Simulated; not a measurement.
# CH₅ (doublet): a spread of methods, bases and active spaces at distance H1–H2 along a hydrogen transfer = 0.811 Å

What do other methods, bases and active spaces give for CH₅ (doublet) at this geometry, and how long do they take?

Computed with an electronic-structure code, Gaussian basis. Level: the settings change from run to run.

### 1 What is computed

The geometry derives from fragments relaxed apart (PBE0/def2-TZVP) and kept rigid, so it is no stationary point. A hydrogen atom is moved between rigid fragments.

6 atoms, charge 0, spin multiplicity 2.

Atoms are counted from 1 here; the program's logs count them from 0.

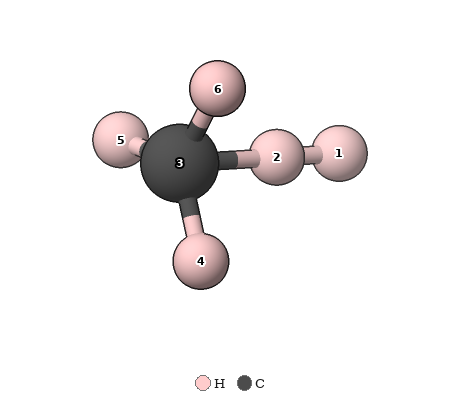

The geometry (hydrogen pink, carbon dark grey); atoms are numbered from 1 in the order of the file.

### 2 MP2 on ROHF/cc-pVDZ

in.yaml reads:

```yaml
crystal:
  periodic: [false, false, false]
  atoms:
    - {symbol: H, position_ang: [-1.870560, 0.000000, 0.000000]}
    - {symbol: H, position_ang: [-1.059560, 0.000000, 0.000000]}
    - {symbol: C, position_ang: [0.196440, 0.000000, 0.000000]}
    - {symbol: H, position_ang: [0.196440, -1.080023, 0.000000]}
    - {symbol: H, position_ang: [0.196440, 0.540011, 0.935327]}
    - {symbol: H, position_ang: [0.196440, 0.540012, -0.935327]}
basis:
  gaussian: {orbitals: cc-pVDZ}
magnetization: {spin_polarized: false, initial_magnetization: 1}
correlation: {method: mp2, electrons: all}
scf: {lower_state_search: full}
```

The run is started by

```bash
dft run in.yaml --threads 1 --pin off --events-out ev --progress --plain --max-ram 2393MiB
```

What it wrote:

```text
Functional definition: HF
  name "HF"
  cite "Fock, Z. Phys. 61, 126 (1930) doi:10.1007/BF01340294"
  parent pbe
  exchange = exact_x
  correlation = 0
343 factors; integrals over basis functions are off by at most 1.1e-3 eV
mean field evaluation 1: about -1104.6245 eV, gradient 1.6e1 eV
mean field evaluation 2: about -1104.6246 eV, gradient 1.6e1 eV
mean field evaluation 4: about -1105.4340 eV, gradient 1.9e0 eV
mean field evaluation 8: about -1105.4498 eV, gradient 2.6e-3 eV
mean field evaluation 16: about -1104.2265 eV, gradient 1.7e1 eV
mean field evaluation 32: about -1105.4494 eV, gradient 1.3e-1 eV
mean field -1105.44979984 eV, -40.6245308432 hartree, gradient 1.6e-6 eV, S^2 0.750000; 3 other end points of the search recorded, 0 dependent functions left out
reference -1105.44979984 eV, -40.6245308432 hartree; 6, 5 occupied and 33, 34 virtual orbitals, 343 factors
second order -4.87556788 eV of doubles, -0.13275989 eV of singles
Total energy: -1110.45812760 eV, -40.8085834939 hartree
```

Wall time 0.27 s (1 thread of Arm Neoverse V1, shared host).

### 3 NEVPT2(1,2)/cc-pVDZ

in.yaml, as its differences from that of step 2:

```diff
@@ -12,3 +12,4 @@
 magnetization: {spin_polarized: false, initial_magnetization: 1}
-correlation: {method: mp2, electrons: all}
+hamiltonian: {pseudopotentials: {relativity: scalar}}
+correlation: {method: sc_nevpt2, electrons: outside_noble_gas, active_space: {window: {electrons: 1, orbitals: 2}}}
 scf: {lower_state_search: full}
```

Launched as before.

What it wrote, shortened:

```text
Functional definition: HF
  name "HF"
  cite "Fock, Z. Phys. 61, 126 (1930) doi:10.1007/BF01340294"
  parent pbe
[...]
343 factors; integrals over basis functions are off by at most 1.1e-3 eV
[...]
mean field -1105.83311038 eV, -40.6386172457 hartree, gradient 1.6e-6 eV, S^2 0.750000; 3 other end points of the search recorded, 0 dependent functions left out
reference -1105.83311038 eV, -40.6386172457 hartree; 6, 5 occupied and 33, 34 virtual orbitals, 343 factors
state -1105.83311038 eV, -40.6386172457 hartree
state -1105.83311038 eV, -40.6386172457 hartree; corrected -1110.81845198 eV, -40.8218251705 hartree
WARN: 1 active orbitals are nearly empty or full. The corrections depend on them more than the energy does, and are more stable in an active space without them
Total energy: -1110.81845198 eV, -40.8218251705 hartree
Relativity: scalar
```

It took 0.39 s on 1 thread of Arm Neoverse V1, shared host.

From the report: 2 determinants; active occupations 1.00, 0.00. The report marks this result as in doubt.

### 4 MP2 on UHF/6-31G*

in.yaml reads:

```yaml
crystal:
  periodic: [false, false, false]
  atoms:
    - {symbol: H, position_ang: [-1.870560, 0.000000, 0.000000]}
    - {symbol: H, position_ang: [-1.059560, 0.000000, 0.000000]}
    - {symbol: C, position_ang: [0.196440, 0.000000, 0.000000]}
    - {symbol: H, position_ang: [0.196440, -1.080023, 0.000000]}
    - {symbol: H, position_ang: [0.196440, 0.540011, 0.935327]}
    - {symbol: H, position_ang: [0.196440, 0.540012, -0.935327]}
basis:
  gaussian: {orbitals: "6-31G*"}
magnetization: {spin_polarized: true, initial_magnetization: 1}
correlation: {method: mp2, electrons: outside_noble_gas}
scf: {lower_state_search: off}
```

The command is unchanged.

What it wrote, shortened:

```text
Functional definition: HF
  name "HF"
  cite "Fock, Z. Phys. 61, 126 (1930) doi:10.1007/BF01340294"
  parent pbe
[...]
302 factors; integrals over basis functions are off by at most 7.9e-4 eV
[...]
mean field -1105.50506810 eV, -40.6265619146 hartree, gradient 5.2e-6 eV, S^2 0.783098; 0 other end points of the search recorded, 0 dependent functions left out
1 core orbitals not correlated: weight in the atoms' cores, before any rotation towards them, 1.000 or more for the frozen orbitals, at most 0.000 for the correlated occupied ones
reference -1105.50506810 eV, -40.6265619146 hartree; 5, 4 occupied and 19, 20 virtual orbitals, 302 factors
second order -3.77842628 eV of doubles, -0.00000000 eV of singles
Total energy: -1109.28349439 eV, -40.7654165194 hartree
Checks for a lower state left out: stability, starts, cluster_reference, orbital_swaps, neighbouring_geometries, increment
```

It took 0.12 s on 1 thread of Arm Neoverse V1, shared host.

From the report: ⟨S²⟩ of the determinant 0.783 (pure doublet: 0.75).

### 5 HF/def2-SVP

in.yaml, as its differences from that of step 4:

```diff
@@ -10,5 +10,5 @@
 basis:
-  gaussian: {orbitals: "6-31G*"}
+  gaussian: {orbitals: def2-SVP}
 magnetization: {spin_polarized: true, initial_magnetization: 1}
-correlation: {method: mp2, electrons: outside_noble_gas}
-scf: {lower_state_search: off}
+hamiltonian: {xc: hf}
+output: {orbitals: {seedname: orbitals}}
```

Launched as before.

What it wrote:

```text
Functional definition: HF
  name "HF"
  cite "Fock, Z. Phys. 61, 126 (1930) doi:10.1007/BF01340294"
  parent pbe
  exchange = exact_x
  correlation = 0
484 factors; their error is unknown
mean field evaluation 1: about -1103.7419 eV, gradient 1.3e1 eV
mean field evaluation 2: about -1104.6855 eV, gradient 4.5e0 eV
mean field evaluation 4: about -1104.8440 eV, gradient 5.3e-1 eV
mean field evaluation 8: about -1104.8721 eV, gradient 1.1e-1 eV
mean field -1104.87218676 eV, -40.6033039540 hartree, gradient 2.3e-5 eV, S^2 0.781822; 0 other end points of the search recorded, 0 dependent functions left out
reference -1104.87218676 eV, -40.6033039540 hartree; 6, 5 occupied and 33, 34 virtual orbitals, 484 factors
Total energy: -1104.87218676 eV, -40.6033039540 hartree
```

Run time: 0.12 s. Hardware: 1 thread of Arm Neoverse V1, shared host.

From the report: ⟨S²⟩ of the determinant 0.782 (pure doublet: 0.75).

### 6 MP2 on ROHF/6-31G

in.yaml, as its differences from that of step 5:

```diff
@@ -10,5 +10,5 @@
 basis:
-  gaussian: {orbitals: def2-SVP}
-magnetization: {spin_polarized: true, initial_magnetization: 1}
-hamiltonian: {xc: hf}
-output: {orbitals: {seedname: orbitals}}
+  gaussian: {orbitals: 6-31G}
+magnetization: {spin_polarized: false, initial_magnetization: 1}
+correlation: {method: mp2, electrons: outside_noble_gas}
+output: {forces: true}
```

Launched as before.

What it wrote, shortened:

```text
Functional definition: HF
  name "HF"
  cite "Fock, Z. Phys. 61, 126 (1930) doi:10.1007/BF01340294"
  parent pbe
[...]
287 factors; integrals over basis functions are off by at most 7.2e-4 eV
[...]
mean field -1104.87391284 eV, -40.6033673863 hartree, gradient 8.0e-6 eV, S^2 0.750000; 0 other end points of the search recorded, 0 dependent functions left out
[...]
1 core orbitals not correlated: weight in the atoms' cores, before any rotation towards them, 1.000 or more for the frozen orbitals, at most 0.000 for the correlated occupied ones
reference -1104.87391284 eV, -40.6033673863 hartree; 5, 4 occupied and 13, 14 virtual orbitals, 287 factors
second order -2.86801861 eV of doubles, -0.12690180 eV of singles
[...]
Total energy: -1107.86883325 eV, -40.7134286814 hartree
Atom 0 at    -1.870560     0.000000     0.000000 Å, force    -2.417112     0.000000     0.000000 eV/Å
Atom 1 at    -1.059560     0.000000     0.000000 Å, force    -0.495926    -0.000000    -0.000000 eV/Å
Atom 2 at     0.196440     0.000000     0.000000 Å, force    -0.353448    -0.000009    -0.000000 eV/Å
Atom 3 at     0.196440    -1.080023     0.000000 Å, force     1.088829    -0.244847     0.000000 eV/Å
Atom 4 at     0.196440     0.540011     0.935327 Å, force     1.088829     0.122428     0.212055 eV/Å
Atom 5 at     0.196440     0.540012    -0.935327 Å, force     1.088829     0.122428    -0.212055 eV/Å
Dipole moment:     0.042026     0.000000     0.000000 e Å
```

It took 0.18 s on 1 thread of Arm Neoverse V1, shared host.

### 7 CISD/cc-pVDZ

in.yaml, as its differences from that of step 6:

```diff
@@ -10,5 +10,4 @@
 basis:
-  gaussian: {orbitals: 6-31G}
+  gaussian: {orbitals: cc-pVDZ}
 magnetization: {spin_polarized: false, initial_magnetization: 1}
-correlation: {method: mp2, electrons: outside_noble_gas}
-output: {forces: true}
+correlation: {active_space: {ras: {orbitals: [4, 1, 33], electrons: 9, max_holes: 2, max_particles: 2}, fixed_orbitals: true}}
```

Launched as before.

What it wrote:

```text
Functional definition: HF
  name "HF"
  cite "Fock, Z. Phys. 61, 126 (1930) doi:10.1007/BF01340294"
  parent pbe
  exchange = exact_x
  correlation = 0
343 factors; integrals over basis functions are off by at most 1.1e-3 eV
mean field evaluation 1: about -1104.6245 eV, gradient 1.6e1 eV
mean field evaluation 2: about -1104.6246 eV, gradient 1.6e1 eV
mean field evaluation 4: about -1105.4340 eV, gradient 1.9e0 eV
mean field evaluation 8: about -1105.4498 eV, gradient 2.6e-3 eV
mean field -1105.44979984 eV, -40.6245308432 hartree, gradient 1.6e-6 eV, S^2 0.750000; 0 other end points of the search recorded, 0 dependent functions left out
reference -1105.44979984 eV, -40.6245308432 hartree; 6, 5 occupied and 33, 34 virtual orbitals, 343 factors
state -1110.82172757 eV, -40.8219455461 hartree
Total energy: -1110.82172757 eV, -40.8219455461 hartree
```

Wall time 0.96 s (1 thread of Arm Neoverse V1, shared host).

From the report: 23,742 determinants.

### 8 CCSDT on ROHF/cc-pVDZ

in.yaml, as its differences from that of step 7:

```diff
@@ -10,4 +10,4 @@
 basis:
-  gaussian: {orbitals: cc-pVDZ}
+  gaussian: {orbitals: cc-pVDZ, point_charges: [{charge: -0.50, position_ang: [2.907, -0.848, 0.486]}]}
 magnetization: {spin_polarized: false, initial_magnetization: 1}
-correlation: {active_space: {ras: {orbitals: [4, 1, 33], electrons: 9, max_holes: 2, max_particles: 2}, fixed_orbitals: true}}
+correlation: {method: ccsdt, electrons: valence}
```

Launched as before.

What it wrote, shortened:

```text
Functional definition: HF
  name "HF"
  cite "Fock, Z. Phys. 61, 126 (1930) doi:10.1007/BF01340294"
  parent pbe
[...]
711 factors; integrals over basis functions are off by at most 2.4e-7 eV
[...]
mean field -1105.46099331 eV, -40.6249421959 hartree, gradient 1.4e-6 eV, S^2 0.750000; 0 other end points of the search recorded, 0 dependent functions left out
[...]
1 core orbitals not correlated: weight in the atoms' cores, before any rotation towards them, 1.000 or more for the frozen orbitals, at most 0.000 for the correlated occupied ones
reference -1105.46099331 eV, -40.6249421959 hartree; 5, 4 occupied and 33, 34 virtual orbitals, 711 factors
second order -4.78010595 eV of doubles, -0.12996245 eV of singles
cycle   1  -5.44807651 eV  change   -5.3e-1 eV  update   5.7e-2
[...]
cycle  13  -5.79576323 eV  change   -5.8e-7 eV  update   2.8e-7
Total energy: -1111.25675654 eV, -40.8379325661 hartree
```

Run time: 10 s. Hardware: 1 thread of Arm Neoverse V1, shared host.

From the report: correlation -5.7958 eV; T1 0.021; largest double amplitude 0.06.

### 9 All runs side by side

 † marks a result that the program doubts.

| level | correlated | functions | energy (eV) | time |
| --- | --- | --- | --- | --- |
| MP2 on ROHF/cc-pVDZ | all | 39 | -1110.4581 | 0.27 s |
| NEVPT2(1,2)/cc-pVDZ (relativity set) † | outside noble gas | 39 | -1110.8185 | 0.39 s |
| MP2 on UHF/6-31G* | outside noble gas | 25 | -1109.2835 | 0.12 s |
| HF/def2-SVP |  | 39 | -1104.8722 | 0.12 s |
| MP2 on ROHF/6-31G | outside noble gas | 19 | -1107.8688 | 0.18 s |
| CISD/cc-pVDZ | valence | 39 | -1110.8217 | 0.96 s |
| CCSDT on ROHF/cc-pVDZ (beside a point charge) | valence | 39 | -1111.2568 | 10 s |

### 10 Results

| quantity | value |
| --- | --- |
| runs | 7 |
| quickest | MP2 on UHF/6-31G*, 0.12 s |
| slowest | CCSDT on ROHF/cc-pVDZ (beside a point charge), 10 s |

What this shows: Total energies in different bases or with other cores can't be set against each other. CCSDT on ROHF/cc-pVDZ (beside a point charge) took 88 times as long as MP2 on UHF/6-31G*.
